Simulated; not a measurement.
## Geometry relaxation of SiH₃F

- system: SiH₃F
- method: RKS PBE0-D4/def2-TZVP

Figures and captions count atoms from 1; the log counts them from 0 in places.

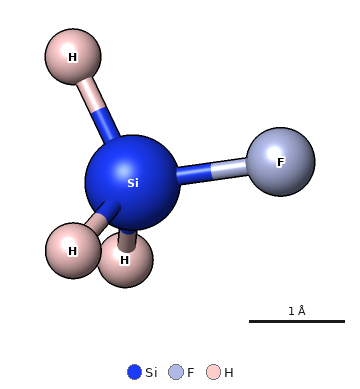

*The structure as given in the input (ball-and-stick view, seen at a tilt).*

Bond lengths as drawn: F–Si 1.61 Å and H–Si 1.48 Å.

Summary:

| quantity | value |
| --- | --- |
| outcome | converged |
| total energy | −10640.1881 eV |
| mean-field energy | −10640.1497 eV |
| dispersion energy | −0.0384 eV |
| SCF solution under orbital rotations | stable |
| largest force (length of the vector) at the end | under 0.001 eV/Å |
| dipole moment | 1.27 D |
| hardware | 4 threads of Arm Neoverse N1, 23 GiB of memory available, shared host |
| wall time | 3.8 s (CPU time 13 s) |
| peak memory | 0.46 GiB |

Input file:
```yaml
crystal:
  periodic: [false, false, false]
  atoms:
    - {symbol: Si, position_ang: [-0.185960, -0.142374, -1.593588]}
    - {symbol: F, position_ang: [0.232351, 1.247830, -0.906979]}
    - {symbol: H, position_ang: [-0.533215, 0.151561, -3.004691]}
    - {symbol: H, position_ang: [-1.356823, -0.689733, -0.872043]}
    - {symbol: H, position_ang: [0.966392, -1.068605, -1.522618]}
basis:
  gaussian: {orbitals: def2-TZVP}
hamiltonian: {xc: pbe0, dispersion: d4}
relax: {f_tol: 0.005, max_steps: 200}
```

Launched with:
```bash
dft run in.yaml --threads 4 --pin off --events-out ev --progress --plain --max-ram 9574MiB
```

Log:
```
Functional definition: PBE0
  name "PBE0"
  cite "Adamo & Barone, J. Chem. Phys. 110, 6158 (1999) doi:10.1063/1.478522"
  cite "Perdew, Burke & Ernzerhof, Phys. Rev. Lett. 77, 3865 (1996) doi:10.1103/PhysRevLett.77.3865"
  parent pbe
  parameter a = 0.25
  parameter kappa = 0.804
  parameter beta = 0.06672455060314922
  exchange = (1 - a)*pbe_x(kappa = kappa, mu = beta*pi^2/3) + a*exact_x
  correlation = pbe_c(beta = beta)
556 factors; their error is unknown
mean field evaluation 1: about -10638.8690 eV, gradient 3.0e1 eV
mean field evaluation 2: about -10637.2357 eV, gradient 4.7e1 eV
mean field evaluation 4: about -10640.1034 eV, gradient 4.5e-1 eV
mean field evaluation 8: about -10640.1481 eV, gradient 3.5e-3 eV
mean field -10640.14808985 eV, -391.0182301506 hartree, gradient 4.4e-5 eV, S^2 0.000000; 0 other end points of the search recorded, 0 dependent functions left out
the calculation of the forces begins
reference -10640.14811425 eV, -391.0182310471 hartree; 13, 13 occupied and 73, 73 virtual orbitals, 556 factors
relax step   1: F+E_penalty+E_count = -10640.18651748 eV  Δ(F+E_penalty+E_count) = +0.000e0 eV  max|allowed force component| = 2.782e-1 eV/Å  Δτ_max = 0.0000 Å  (20 SCF iters, accepted)
these checks for a lower state are left out or cut short: starts, cluster_reference, orbital_swaps, neighbouring_geometries, increment
556 factors; their error is unknown
mean field evaluation 16: about -10640.1493 eV, gradient 2.2e-5 eV
mean field -10640.14933971 eV, -391.0182760820 hartree, gradient 1.8e-5 eV, S^2 0.000000; 0 other end points of the search recorded, 0 dependent functions left out
the calculation of the forces begins
reference -10640.14936411 eV, -391.0182769787 hartree; 13, 13 occupied and 73, 73 virtual orbitals, 556 factors
relax step   2: F+E_penalty+E_count = -10640.18777585 eV  Δ(F+E_penalty+E_count) = -1.258e-3 eV  max|allowed force component| = 1.208e-1 eV/Å  Δτ_max = 0.0083 Å  (24 SCF iters, accepted)
these checks for a lower state are left out or cut short: starts, cluster_reference, orbital_swaps, neighbouring_geometries, increment
556 factors; their error is unknown
mean field -10640.14928844 eV, -391.0182741981 hartree, gradient 1.8e-5 eV, S^2 0.000000; 0 other end points of the search recorded, 0 dependent functions left out
the calculation of the forces begins
reference -10640.14931282 eV, -391.0182750939 hartree; 13, 13 occupied and 73, 73 virtual orbitals, 556 factors
relax step   3: F+E_penalty+E_count = -10640.18773117 eV  Δ(F+E_penalty+E_count) = +4.468e-5 eV  max|allowed force component| = 1.037e-1 eV/Å  Δτ_max = 0.0076 Å  (25 SCF iters, rejected (line search))
these checks for a lower state are left out or cut short: starts, cluster_reference, orbital_swaps, neighbouring_geometries, increment
556 factors; their error is unknown
mean field evaluation 32: about -10640.1497 eV, gradient 1.8e-5 eV
mean field -10640.14967434 eV, -391.0182883796 hartree, gradient 1.8e-5 eV, S^2 0.000000; 0 other end points of the search recorded, 0 dependent functions left out
the calculation of the forces begins
reference -10640.14969873 eV, -391.0182892760 hartree; 13, 13 occupied and 73, 73 virtual orbitals, 556 factors
relax step   4: F+E_penalty+E_count = -10640.18811942 eV  Δ(F+E_penalty+E_count) = -3.436e-4 eV  max|allowed force component| = 7.905e-3 eV/Å  Δτ_max = 0.0036 Å  (25 SCF iters, accepted)
these checks for a lower state are left out or cut short: starts, cluster_reference, orbital_swaps, neighbouring_geometries, increment
556 factors; their error is unknown
mean field -10640.14967695 eV, -391.0182884754 hartree, gradient 3.4e-5 eV, S^2 0.000000; 0 other end points of the search recorded, 0 dependent functions left out
the calculation of the forces begins
reference -10640.14970134 eV, -391.0182893718 hartree; 13, 13 occupied and 73, 73 virtual orbitals, 556 factors
relax step   5: F+E_penalty+E_count = -10640.18812338 eV  Δ(F+E_penalty+E_count) = -3.955e-6 eV  max|allowed force component| = 1.182e-4 eV/Å  Δτ_max = 0.0005 Å  (16 SCF iters, accepted)
```

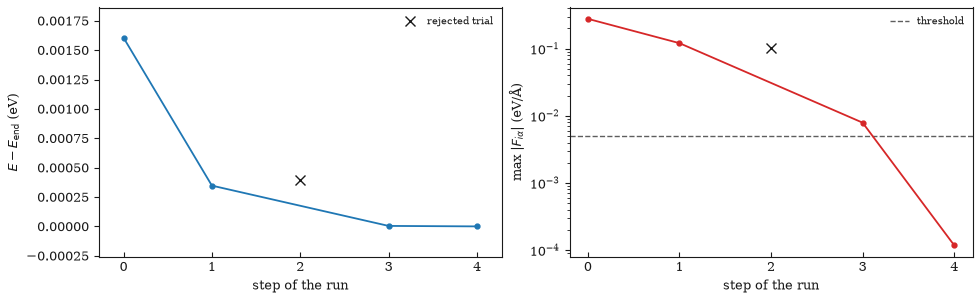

*Progress of the relaxation, step by step (the first geometry is step 0 here and step 1 in the log).*

Over 4 geometry steps the energy falls by 0.002 eV. Largest force component: 0.28 eV/Å at the start, 0.00012 eV/Å at the end. The line search rejected the trial step at point 2 (counted from 0) and went back. F2 moves most after the best rigid fit: 0.009 Å. Largest moves by element: F 0.009 Å, H 0.008 Å, Si 0.008 Å. Among the contacts that change: Si1–F2 1.606 → 1.600 Å. (Atoms are counted from 1 in the order of the input.)

```
556 factors; their error is unknown
mean field -10640.14967695 eV, -391.0182884754 hartree, gradient 3.4e-5 eV, S^2 0.000000; 1 other end points of the search recorded, 0 dependent functions left out
the calculation of the forces begins
reference -10640.14970134 eV, -391.0182893718 hartree; 13, 13 occupied and 73, 73 virtual orbitals, 556 factors
Total energy: -10640.18814777 eV, -391.0197022519 hartree
Atom 0 at    -0.186042    -0.135013    -1.597589 Å, force     0.000036    -0.000002     0.000118 eV/Å
Atom 1 at     0.233665     1.242228    -0.899973 Å, force    -0.000002     0.000032    -0.000022 eV/Å
Atom 2 at    -0.535698     0.145562    -3.009910 Å, force    -0.000003    -0.000018     0.000002 eV/Å
Atom 3 at    -1.353449    -0.688222    -0.871806 Å, force     0.000050    -0.000017    -0.000067 eV/Å
Atom 4 at     0.964269    -1.065877    -1.520642 Å, force    -0.000082     0.000005    -0.000031 eV/Å
Dipole moment:    -0.069326    -0.227485    -0.115233 e Å
```

Trajectory as extended XYZ (Å, eV, eV/Å), 5 frames, from step=1 to step=5:
```
5
Properties=species:S:1:pos:R:3:forces:R:3 step=1 energy=-10640.18652
Si   -0.1860   -0.1424   -1.5936    0.0327   0.2782  -0.0303
F     0.2324    1.2478   -0.9070   -0.0370  -0.1896  -0.0278
H    -0.5332    0.1516   -3.0047   -0.0063  -0.0489   0.0044
H    -1.3568   -0.6897   -0.8720   -0.0007  -0.0192   0.0280
H     0.9664   -1.0686   -1.5226    0.0114  -0.0205   0.0257
5
Properties=species:S:1:pos:R:3:forces:R:3 step=2 energy=-10640.18778
Si   -0.1867   -0.1363   -1.5992    0.0354   0.1208   0.0582
F     0.2338    1.2449   -0.9008   -0.0321  -0.1109  -0.0513
H    -0.5355    0.1486   -3.0112   -0.0002  -0.0131   0.0081
H    -1.3509   -0.6908   -0.8705   -0.0165   0.0041  -0.0037
H     0.9620   -1.0678   -1.5182    0.0134  -0.0008  -0.0113
5
Properties=species:S:1:pos:R:3:forces:R:3 step=3 energy=-10640.18773 accepted=F
Si   -0.1866   -0.1370   -1.5986   -0.0105  -0.0339  -0.0177
F     0.2322    1.2376   -0.9024    0.0317   0.1037   0.0529
H    -0.5350    0.1478   -3.0086   -0.0113  -0.0111  -0.0337
H    -1.3525   -0.6861   -0.8708   -0.0267  -0.0258   0.0054
H     0.9647   -1.0637   -1.5195    0.0167  -0.0329  -0.0068
5
Properties=species:S:1:pos:R:3:forces:R:3 step=4 energy=-10640.18812
Si   -0.1862   -0.1353   -1.5979    0.0035   0.0079   0.0078
F     0.2336    1.2420   -0.9002   -0.0005  -0.0016  -0.0010
H    -0.5356    0.1460   -3.0099   -0.0014  -0.0020  -0.0037
H    -1.3532   -0.6882   -0.8715   -0.0028  -0.0018  -0.0010
H     0.9642   -1.0658   -1.5203    0.0012  -0.0025  -0.0021
5
Properties=species:S:1:pos:R:3:forces:R:3 step=5 energy=-10640.18812
Si   -0.1860   -0.1350   -1.5976    0.0000   0.0000   0.0001
F     0.2337    1.2422   -0.9000    0.0000   0.0000   0.0000
H    -0.5357    0.1456   -3.0099    0.0000   0.0000   0.0000
H    -1.3534   -0.6882   -0.8718    0.0001   0.0000  -0.0001
H     0.9643   -1.0659   -1.5206   -0.0001   0.0000   0.0000
```

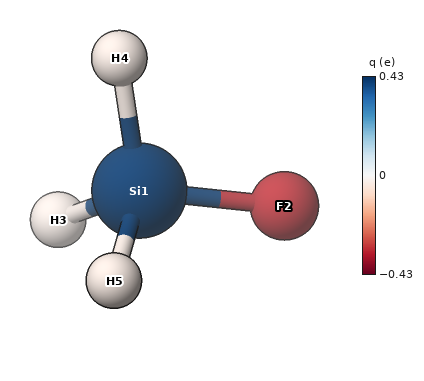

*Mulliken charges, as the colour of each atom (ball-and-stick view, seen at a tilt; atoms are numbered from 1 in the order of the input; Mulliken charges depend strongly on the basis).*

By element: Si +0.41, F −0.32 and H −0.03 e.
